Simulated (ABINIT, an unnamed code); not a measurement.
# CsH (Pm-3m): the gap against temperature, part 2 of 5

Wanted: the electron-phonon correction to the gap of CsH (Pm-3m).

ABINIT 10.8.3; DFT LDA, scalar-relativistic, plane waves, PseudoDojo norm-conserving pseudopotentials.

So far, gap on the k-mesh (eV): step 4 (the gap at rest) 2.42. The relaxed cell has a = 3.637 Å (conventional setting).

## Step 7: Interpolated phonon bands

anaddb transforms the dynamical matrices to force constants, with the dipole-dipole part treated apart, and back along the path; points of the mesh come back as solved, but for the sum rule and, in polar crystals, the LO-TO term at Γ; the rest is interpolation.

File anaddb.abi:

```
ddb_filepath "all_DDB"
output_file "anaddb.abo"
outdata_prefix "anaddb"
ifcflag 1
ngqpt 2 2 2
nqshft 1
q1shft 0.0 0.0 0.0
asr 1
chneut 1
dipdip 1
dipquad 0
quadquad 0
enunit 0
eivec 0
nph1l 62
qph1l 
    0.0 5.0d-06 0.0 1.0
    0.0 0.05 0.0 1.0
    0.0 0.1 0.0 1.0
    0.0 0.15 0.0 1.0
    0.0 0.2 0.0 1.0
    0.0 0.25 0.0 1.0
    0.0 0.3 0.0 1.0
    0.0 0.35 0.0 1.0
    0.0 0.4 0.0 1.0
    0.0 0.45 0.0 1.0
    0.0 0.5 0.0 1.0
    0.05 0.5 0.0 1.0
    0.1 0.5 0.0 1.0
    0.15 0.5 0.0 1.0
    0.2 0.5 0.0 1.0
    0.25 0.5 0.0 1.0
    0.3 0.5 0.0 1.0
    0.35 0.5 0.0 1.0
    0.4 0.5 0.0 1.0
    0.45 0.5 0.0 1.0
    0.5 0.5 0.0 1.0
    0.45 0.45 0.0 1.0
    0.4 0.4 0.0 1.0
    0.35 0.35 0.0 1.0
    0.3 0.3 0.0 1.0
    0.25 0.25 0.0 1.0
    0.2 0.2 0.0 1.0
    0.15 0.15 0.0 1.0
    0.1 0.1 0.0 1.0
    0.05 0.05 0.0 1.0
    5.0d-06 5.0d-06 5.0d-06 1.0
    0.05 0.05 0.05 1.0
    0.1 0.1 0.1 1.0
    0.15 0.15 0.15 1.0
    0.2 0.2 0.2 1.0
    0.25 0.25 0.25 1.0
    0.3 0.3 0.3 1.0
    0.35 0.35 0.35 1.0
    0.4 0.4 0.4 1.0
    0.45 0.45 0.45 1.0
    0.5 0.5 0.5 1.0
    0.45 0.5 0.45 1.0
    0.4 0.5 0.4 1.0
    0.35 0.5 0.35 1.0
    0.3 0.5 0.3 1.0
    0.25 0.5 0.25 1.0
    0.2 0.5 0.2 1.0
    0.15 0.5 0.15 1.0
    0.1 0.5 0.1 1.0
    0.05 0.5 0.05 1.0
    0.0 0.5 0.0 1.0
    0.5 0.5 0.5 1.0
    0.5 0.5 0.45 1.0
    0.5 0.5 0.4 1.0
    0.5 0.5 0.35 1.0
    0.5 0.5 0.3 1.0
    0.5 0.5 0.25 1.0
    0.5 0.5 0.2 1.0
    0.5 0.5 0.15 1.0
    0.5 0.5 0.1 1.0
    0.5 0.5 0.05 1.0
    0.5 0.5 0.0 1.0
```

File mrgddb.in:

```
all_DDB
merged
4
dfpt_gammao_DS2_DDB
dfpt_qo_DS1_DDB
dfpt_qo_DS2_DDB
dfpt_qo_DS3_DDB
```

Launch:

```console
$ mrgddb < mrgddb.in > mrgddb.log
$ OMP_NUM_THREADS=1 anaddb anaddb.abi > anaddb.log
```

anaddb.abo, the main output file:

```text
[banners, grids, parts of the stress and lines that vanish by symmetry left out]
-outvars_anaddb: echo values of input variables ----------------------

 Flags :
[...]
Dielectric Tensor and Effective Charges
[...]
Effective charge tensors after
[...]
Phonon wavevector (reduced coordinates) :  0.00000  0.00001  0.00000
 Phonon energies in Hartree :
[...]
Phonon frequencies in cm-1    :
-  0.000000E+00  0.000000E+00  0.000000E+00  4.155178E+02  4.155178E+02
-  7.099844E+02
[...]
Phonon wavevector (reduced coordinates) :  0.00000  0.05000  0.00000
 Phonon energies in Hartree :
[...]
Phonon frequencies in cm-1    :
-  6.157263E+00  6.157263E+00  1.521198E+01  4.177102E+02  4.177102E+02
-  7.103028E+02
[...]
Phonon wavevector (reduced coordinates) :  0.00000  0.10000  0.00000
 Phonon energies in Hartree :
[...]
Phonon frequencies in cm-1    :
-  1.195417E+01  1.195417E+01  3.003318E+01  4.240156E+02  4.240156E+02
-  7.112257E+02
[...]
Phonon wavevector (reduced coordinates) :  0.00000  0.15000  0.00000
 Phonon energies in Hartree :
[...]
Phonon frequencies in cm-1    :
-  1.710881E+01  1.710881E+01  4.408616E+01  4.336725E+02  4.336725E+02
-  7.126594E+02
[...]
Phonon wavevector (reduced coordinates) :  0.00000  0.20000  0.00000
 Phonon energies in Hartree :
[...]
Phonon frequencies in cm-1    :
-  2.145974E+01  2.145974E+01  5.701894E+01  4.455710E+02  4.455710E+02
-  7.144595E+02
[...]
Phonon wavevector (reduced coordinates) :  0.00000  0.25000  0.00000
 Phonon energies in Hartree :
[...]
Phonon frequencies in cm-1    :
-  2.496213E+01  2.496213E+01  6.851487E+01  4.584312E+02  4.584312E+02
-  7.164467E+02
  Phonon wavevector (reduced coordinates) :  0.00000  0.30000  0.00000
 Phonon energies in Hartree :
[...]
Phonon frequencies in cm-1    :
-  2.765424E+01  2.765424E+01  7.829982E+01  4.709685E+02  4.709685E+02
-  7.184252E+02
  Phonon wavevector (reduced coordinates) :  0.00000  0.35000  0.00000
 Phonon energies in Hartree :
[...]
Phonon frequencies in cm-1    :
-  2.961693E+01  2.961693E+01  8.614684E+01  4.820198E+02  4.820198E+02
-  7.202026E+02
  Phonon wavevector (reduced coordinates) :  0.00000  0.40000  0.00000
 Phonon energies in Hartree :
[...]
Phonon frequencies in cm-1    :
-  3.094013E+01  3.094013E+01  9.187855E+01  4.906255E+02  4.906255E+02
-  7.216080E+02
  Phonon wavevector (reduced coordinates) :  0.00000  0.45000  0.00000
 Phonon energies in Hartree :
[...]
Phonon frequencies in cm-1    :
-  3.170044E+01  3.170044E+01  9.536821E+01  4.960774E+02  4.960774E+02
-  7.225081E+02
  Phonon wavevector (reduced coordinates) :  0.00000  0.50000  0.00000
 Phonon energies in Hartree :
[...]
Phonon frequencies in cm-1    :
-  3.194809E+01  3.194809E+01  9.653986E+01  4.979431E+02  4.979431E+02
-  7.228178E+02
  Phonon wavevector (reduced coordinates) :  0.05000  0.50000  0.00000
 Phonon energies in Hartree :
[...]
Phonon frequencies in cm-1    :
-  3.186019E+01  3.441789E+01  9.626947E+01  4.958525E+02  4.986234E+02
-  7.175076E+02
  Phonon wavevector (reduced coordinates) :  0.10000  0.50000  0.00000
 Phonon energies in Hartree :
[...]
Phonon frequencies in cm-1    :
-  3.160375E+01  4.072939E+01  9.549917E+01  4.897351E+02  5.003242E+02
-  7.020587E+02
  Phonon wavevector (reduced coordinates) :  0.15000  0.50000  0.00000
 Phonon energies in Hartree :
[...]
Phonon frequencies in cm-1    :
-  3.120025E+01  4.892186E+01  9.433516E+01  4.800527E+02  5.022017E+02
-  6.778546E+02
[...]
-  7.914673E+01  7.929915E+01  8.023796E+01  5.660393E+02  5.691235E+02
-  5.691716E+02
  Phonon wavevector (reduced coordinates) :  0.40000  0.50000  0.40000
 Phonon energies in Hartree :
[...]
Phonon frequencies in cm-1    :
-  7.684496E+01  7.743147E+01  8.118739E+01  5.474717E+02  5.591331E+02
-  5.605695E+02
  Phonon wavevector (reduced coordinates) :  0.35000  0.50000  0.35000
 Phonon energies in Hartree :
[...]
Phonon frequencies in cm-1    :
-  7.306809E+01  7.429792E+01  8.273948E+01  5.218786E+02  5.454884E+02
-  5.531262E+02
  Phonon wavevector (reduced coordinates) :  0.30000  0.50000  0.30000
 Phonon energies in Hartree :
[...]
Phonon frequencies in cm-1    :
-  6.792143E+01  6.986857E+01  8.481649E+01  4.962292E+02  5.315310E+02
-  5.547478E+02
  Phonon wavevector (reduced coordinates) :  0.25000  0.50000  0.25000
 Phonon energies in Hartree :
[...]
Phonon frequencies in cm-1    :
-  6.158688E+01  6.411583E+01  8.726599E+01  4.776867E+02  5.199272E+02
-  5.713310E+02
  Phonon wavevector (reduced coordinates) :  0.20000  0.50000  0.20000
 Phonon energies in Hartree :
[...]
Phonon frequencies in cm-1    :
-  5.436501E+01  5.710156E+01  8.986884E+01  4.706930E+02  5.116464E+02
-  6.030775E+02
  Phonon wavevector (reduced coordinates) :  0.15000  0.50000  0.15000
 Phonon energies in Hartree :
[...]
Phonon frequencies in cm-1    :
[...]
Phonon wavevector (reduced coordinates) :  0.50000  0.50000  0.05000
 Phonon energies in Hartree :
[...]
Phonon frequencies in cm-1    :
-  3.049524E+01  8.622694E+01  8.622694E+01  4.090097E+02  4.947378E+02
-  4.947378E+02
  Phonon wavevector (reduced coordinates) :  0.50000  0.50000  0.00000
 Phonon energies in Hartree :
[...]
Phonon frequencies in cm-1    :
-  2.813956E+01  8.638567E+01  8.638567E+01  4.038481E+02  4.927025E+02
-  4.927025E+02
-
```

Read from the output:

```yaml
lowest_frequency_on_the_path: 0 cm⁻¹
```

Anaddb, dipole-dipole term. The phonon branches at the labelled points (cm⁻¹):

```tsv
point	branch 1	branch 2	branch 3	branch 4	branch 5	branch 6
Γ	0	0	0	416	416	710
X	32	32	96	498	498	723
M	28	86	86	404	493	493
Γ	0	0	0	416	416	710
R	80	80	80	573	573	573
X	32	32	96	498	498	723
jump to R	80	80	80	573	573	573
M	28	86	86	404	493	493
```

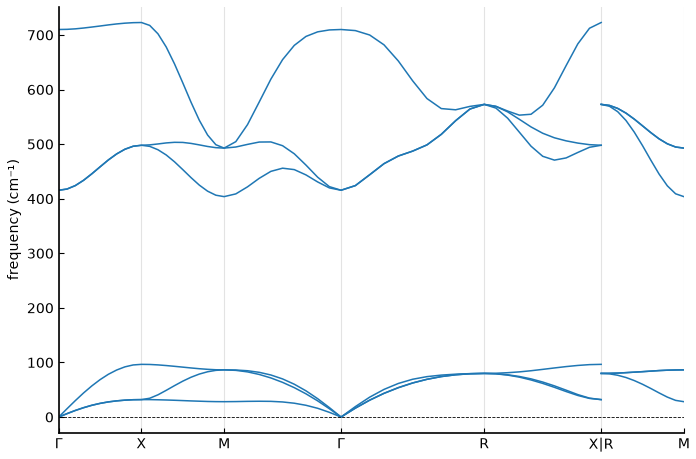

Phonon branches along the path.

All branches are real along the path.

## Step 8: Density of states

Sums over the zone need many more wavevectors than were solved, so the interpolation is sampled on a dense mesh.

File anaddb.abi:

```
ddb_filepath "all_DDB"
output_file "anaddb.abo"
outdata_prefix "anaddb"
ifcflag 1
ngqpt 2 2 2
nqshft 1
q1shft 0.0 0.0 0.0
asr 1
chneut 1
dipdip 1
dipquad 0
quadquad 0
prtdos 2
ng2qpt 12 12 12
dosdeltae 4.5563e-06
ntemper 11
temperinc 100.0
tempermin 0.0
```

Launch:

```console
$ OMP_NUM_THREADS=1 anaddb anaddb.abi > anaddb.log
```

anaddb.abo, the main output file:

```text
-outvars_anaddb: echo values of input variables ----------------------

 Flags :
     ifcflag         1
 Miscellaneous information :
         asr         1
 Interatomic Force Constants Inputs :
      dipdip         1
     dipquad         0
    quadquad         0
      ifcana         0
      ifcout         0
 Description of grid 1 :
        brav         1
       ngqpt         2         2         2
      nqshft         1
      q1shft
                     0.00000000E+00  0.00000000E+00  0.00000000E+00
 Phonon DOS information :
   dosdeltae  4.55630000E-06
    dossmear  4.55633525E-06
 Description of grid 2 (Fourier interp. or BZ sampling):
      ng2qpt        12        12        12
      ngrids         4
      q2shft         0.00000000E+00  0.00000000E+00  0.00000000E+00

================================================================================

 read the DDB information and perform some checks

  ==== Info on the Cryst% object ====
 Real(R)+Recip(G) space primitive vectors, cartesian coordinates (Bohr,Bohr^-1):
 R(1)=  6.8722344  0.0000000  0.0000000  G(1)=  0.1455131  0.0000000  0.0000000
 R(2)=  0.0000000  6.8722344  0.0000000  G(2)=  0.0000000  0.1455131  0.0000000
 R(3)=  0.0000000  0.0000000  6.8722344  G(3)=  0.0000000  0.0000000  0.1455131
 Unit cell volume ucvol=  3.2455917E+02 bohr^3
 Angles (23,13,12)=  9.00000000E+01  9.00000000E+01  9.00000000E+01 degrees
 Time-reversal symmetry is present
 Reduced atomic positions [iatom, xred, symbol]:
    1)    0.0000000  0.0000000  0.0000000  Cs
    2)    0.5000000  0.5000000  0.5000000   H

 DDB file with 4 blocks has been read.

================================================================================

 Dielectric Tensor and Effective Charges

 anaddb : Zero the imaginary part of the Dynamical Matrix at Gamma,
   and impose the ASR on the effective charges

 The violation of the charge neutrality conditions
 by the effective charges is as follows :
    atom        electric field
 displacement     direction
       1               1       -0.004642        0.000000
       1               2        0.000000        0.000000
       1               3        0.000000        0.000000
       2               1        0.000000        0.000000
       2               2       -0.004642        0.000000
       2               3        0.000000        0.000000
       3               1        0.000000        0.000000
       3               2        0.000000        0.000000
       3               3       -0.004642        0.000000

 Effective charge tensors after
 imposition of the charge neutrality (if requested by user),
 and eventual restriction to some part :
   atom    displacement
         1         1    1.173823E+00    0.000000E+00    0.000000E+00
         1         2    0.000000E+00    1.173823E+00    0.000000E+00
         1         3    0.000000E+00    0.000000E+00    1.173823E+00
         2         1   -1.173823E+00    0.000000E+00    0.000000E+00
         2         2    0.000000E+00   -1.173823E+00    0.000000E+00
         2         3    0.000000E+00    0.000000E+00   -1.173823E+00
 Now, the imaginary part of the dynamical matrix is zeroed

================================================================================

 Calculation of the interatomic forces

       Homogeneous q point set in the B.Z.
 Grid q points  :        8
  1)   0.00000000E+00  0.00000000E+00  0.00000000E+00
  2)   5.00000000E-01  0.00000000E+00  0.00000000E+00
  3)   0.00000000E+00  5.00000000E-01  0.00000000E+00
  4)   5.00000000E-01  5.00000000E-01  0.00000000E+00
  5)   0.00000000E+00  0.00000000E+00  5.00000000E-01
  6)   5.00000000E-01  0.00000000E+00  5.00000000E-01
  7)   0.00000000E+00  5.00000000E-01  5.00000000E-01
  8)   5.00000000E-01  5.00000000E-01  5.00000000E-01

 The interatomic forces have been obtained

================================================================================

 Calculation of phonon density of states

 Average speed of sound partial sums:     0.8972662035E-03 (at units)
-                                   =           1.9629 [km/s]

 Debye frequency from partial sums:     0.5089092446E-03 (Ha)
-                                 =     0.3348461974E+01 (THz)
-Debye temperature from partial sums:     0.1607008293E+03 (K)

 Average speed of sound:     0.8171977849E-03 (at units)
-                      =           1.7878 [km/s]

 Debye frequency from DOS:     0.4634962353E-03 (Ha)
-                        =     0.3049658727E+01 (THz)
-Debye temperature from DOS:     0.1463605352E+03 (K)

-
```

This step gave:

| Property | Result |
| --- | --- |
| share of modes beyond 3i cm⁻¹ on the dense interpolated mesh | 0 |
| zero-point energy per atom | 54.93 meV |
| heat capacity at 300 K | 19.87 J/(mol atoms K) |
| vibrational entropy at 300 K | 32.48 J/(mol atoms K) |

The phonon density of states has structure finer than the step of the table below, so its rows give means over 50 cm⁻¹, whole bins alone (the curve runs from -30 to 750 cm⁻¹). Peaks (cm⁻¹: height): 35.0: 0.0554, 85.0: 0.0754, 470.0: 0.0323, 505.0: 0.0476.

Tetrahedra. Phonon density of states against wavenumber; means over each step:

```tsv
wavenumber (cm⁻¹)	phonon density of states (1/cm⁻¹/cell)
0	0.00119
50	0.0374
100	0.0211
150	0
200	0
250	0
300	0
350	0
400	5.9e-4
450	0.0156
500	0.0219
550	0.00845
600	0.00459
650	0.00454
700	0.00436
```

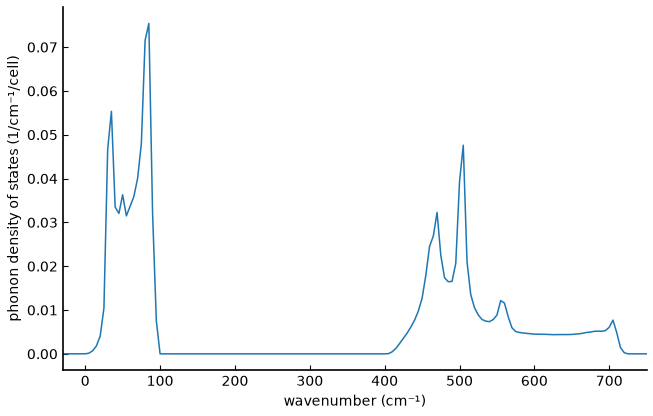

Phonon density of states against wavenumber.

Harmonic thermodynamic functions per atom, summed over the density of states scaled to three modes an atom; melting is ignored. Thermodynamic functions:

```tsv
T (K)	F_vib (meV/atom)	S (J/mol-atom/K)	C_V (J/mol-atom/K)
0	54.93	0	0
50	53.36	7.854	9.545
100	47.18	15.38	12.05
200	25.91	25.08	16.55
300	-4.06	32.48	19.87
400	-40.94	38.48	21.7
500	-83.47	43.44	22.73
600	-130.7	47.65	23.35
700	-182	51.28	23.75
800	-236.9	54.47	24.02
900	-294.8	57.31	24.2
1000	-355.6	59.87	24.34
```

At 300 K the heat capacity has reached 80 % of the Dulong-Petit value.

(Part 2 of 5 ends here.)

[Host names and launcher messages were left out of these logs when they were recorded.]

[Logs are printed without paths, hosts, clocks, repeated set-up lines and the standing remarks that a program may print on its own settings, such as how far it seeks lower states.]

[Hosts, paths, dates, database ids (printed as entryN), source tags and the programs' standing remarks are cut or masked in the printed files.]
